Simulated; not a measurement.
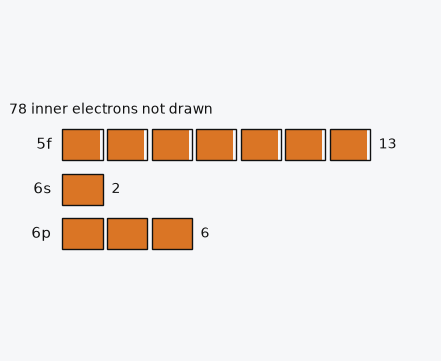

Fig. 1: The outer shells as the input fills them: a box for each of the 2l + 1 orbitals, shaded by the share of the shell that is filled, with the electron count at the right.

Run report: No³⁺, atomic calculation

- system: the nobelium ion No³⁺ in the configuration [Rn] 5f13 (5f5/2: 6, 5f7/2: 7).
- method: Dirac Kohn-Sham, exchange-only B88, spin-unpolarised, spherical densities, finite nucleus (the in-house radial solver)

**Summary**

```tsv
quantity	value
outcome	converged
total energy	−36753.8963 hartree
kinetic energy	48012.1032 hartree
electron–nucleus energy	−97586.2292 hartree
Hartree energy	13398.4062 hartree
exchange–correlation energy	−578.176437 hartree
radius at density 0.001 e/bohr³	3.28 bohr
SCF iterations	16
hardware	1 CPU thread, shared host
```

**Input**
```
Z 102
configuration [Rn] 5f13
relativity Dirac
functional b88,
spin unpolarised
j_filling energy
nucleus finite rms 5.8989 fm
c 137.035999084
```

Energies in input and log are in hartree, lengths in bohr (the nuclear radius in fm).

Launched within a batch (the task file carries these settings):
```bash
python <driver script> task.json out
```

**Output**
```
1s1/2   1   2.0000       -5494.35088389
2s1/2   1   2.0000       -1069.70574958
2p1/2   1   2.0000       -1037.18923249
2p3/2   1   4.0000        -798.78028568
3s1/2   1   2.0000        -279.26360409
3p1/2   1   2.0000        -263.93384118
3p3/2   1   4.0000        -207.54086862
3d3/2   1   4.0000        -183.43117454
3d5/2   1   6.0000        -172.77009187
4s1/2   1   2.0000         -75.90165283
4p1/2   1   2.0000         -68.68284801
4p3/2   1   4.0000         -53.23825875
4d3/2   1   4.0000         -41.86449985
4d5/2   1   6.0000         -39.15582442
4f5/2   1   6.0000         -24.16606429
4f7/2   1   8.0000         -23.40468496
5s1/2   1   2.0000         -18.36262479
5p1/2   1   2.0000         -15.33195222
5p3/2   1   4.0000         -11.25748406
5d3/2   1   4.0000          -6.82484305
5d5/2   1   6.0000          -6.22588774
5f5/2   1   6.0000          -1.33260929
5f7/2   1   7.0000          -1.24222682
6s1/2   1   2.0000          -3.38392766
6p1/2   1   2.0000          -2.46098299
6p3/2   1   4.0000          -1.81492416
Etot -36753.8962606826
Ekin 48012.10315044368
Encl -97586.22917800961
Eh 13398.406204289573
Exc -578.1764374062464
err 7.415473570798264e-09
it 16
```

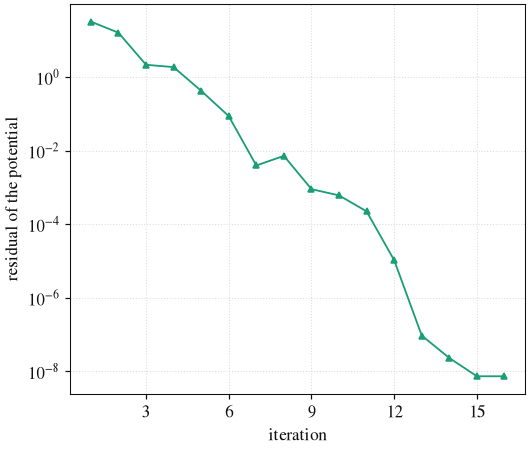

Fig. 2: Convergence: residual of the potential against the iteration. The residual falls almost steadily, with no more than small rises or pauses. It goes from 33 to 7.4×10⁻⁹ in 16 steps.

**Slater integrals of the outer shells (hartree)**

| integral | value |
| --- | --- |
| F0(5f7/2,5f7/2) | 0.8867 |
| F2(5f7/2,5f7/2) | 0.4378 |
| F4(5f7/2,5f7/2) | 0.2856 |
| F6(5f7/2,5f7/2) | 0.2097 |
| F0(5f7/2,5f5/2) | 0.9004 |
| F2(5f7/2,5f5/2) | 0.4450 |
| F4(5f7/2,5f5/2) | 0.2905 |
| F6(5f7/2,5f5/2) | 0.2134 |
| G0(5f7/2,5f5/2) | 0.8972 |
| G2(5f7/2,5f5/2) | 0.4441 |
| G4(5f7/2,5f5/2) | 0.2901 |
| G6(5f7/2,5f5/2) | 0.2131 |
| F0(5f7/2,6p3/2) | 0.6569 |
| F2(5f7/2,6p3/2) | 0.2729 |

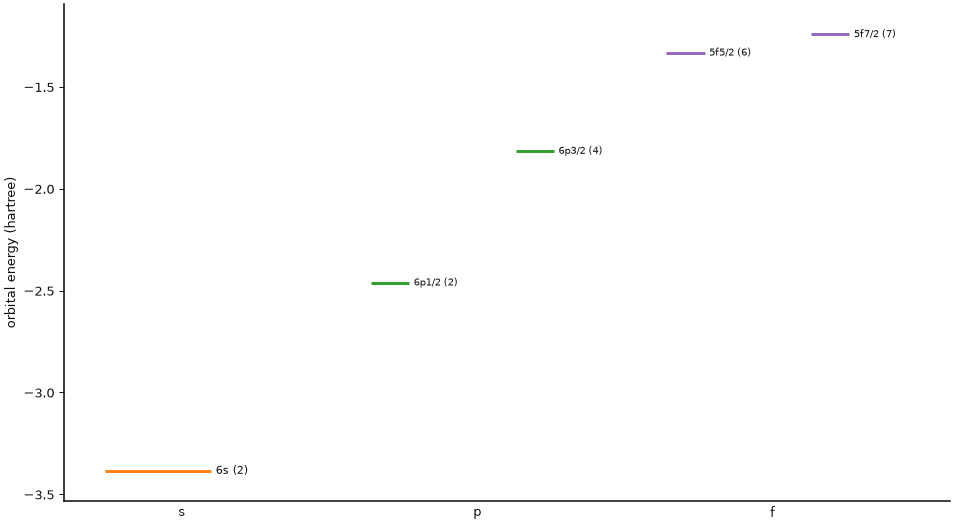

Fig. 3: The outer levels are drawn (occupations in brackets, the lower j at the left of each column). The highest occupied level is 5f7/2 at −1.24 hartree. From the top down the occupied levels run 5f7/2 (−1.24 hartree), 5f5/2 (−1.33 hartree), 6p3/2 (−1.81 hartree), 6p1/2 (−2.46 hartree), 6s (−3.38 hartree). Spin-orbit splittings: 5f 0.0904 hartree, 6p 0.646 hartree.

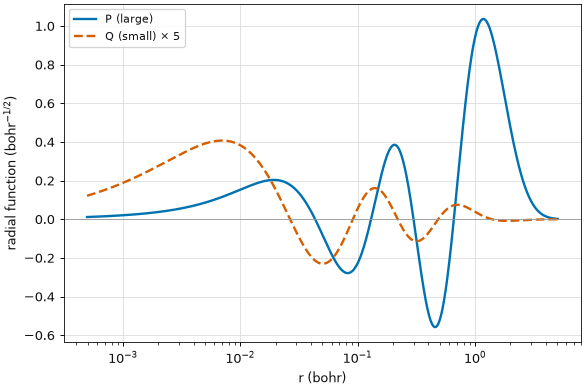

Fig. 4: The large and small radial components of one occupied spinor. It is 6p1/2. The spinor has κ = 1: the large component has l = 1 and 4 radial nodes (r = 0.0434, 0.130, 0.300 and 0.661 bohr), the small one has l = 0. The small component carries 0.036 % of the norm; ⟨r⟩ = 1.32 bohr and the eigenvalue is −67.0 eV. The nodes of P give n − l − 1 and its extent picks the shell; Q has as many nodes as P for κ < 0 and one more for κ > 0.

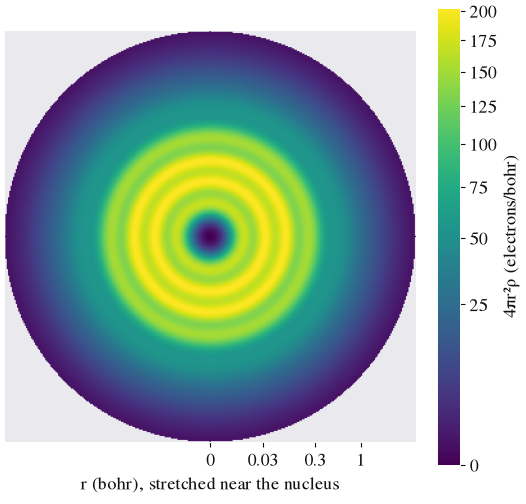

Fig. 5: The radial density 4πr²ρ as a disc about the nucleus, with the radius drawn as r to the power 0.3. There are 5 maxima, at r = 0.00713, 0.0359, 0.102, 0.247 and 0.545 bohr, parted by minima at 0.0155, 0.0633, 0.178 and 0.519 bohr, inside which lie 2.1, 10.7, 30.3 and 64.5 electrons. The outermost maximum rises little above the minimum before it. The configuration has 6 principal shells, so not every shell has a maximum of its own.

Timing: the run behind this took 0.24 s of wall time on one thread (processor not recorded).
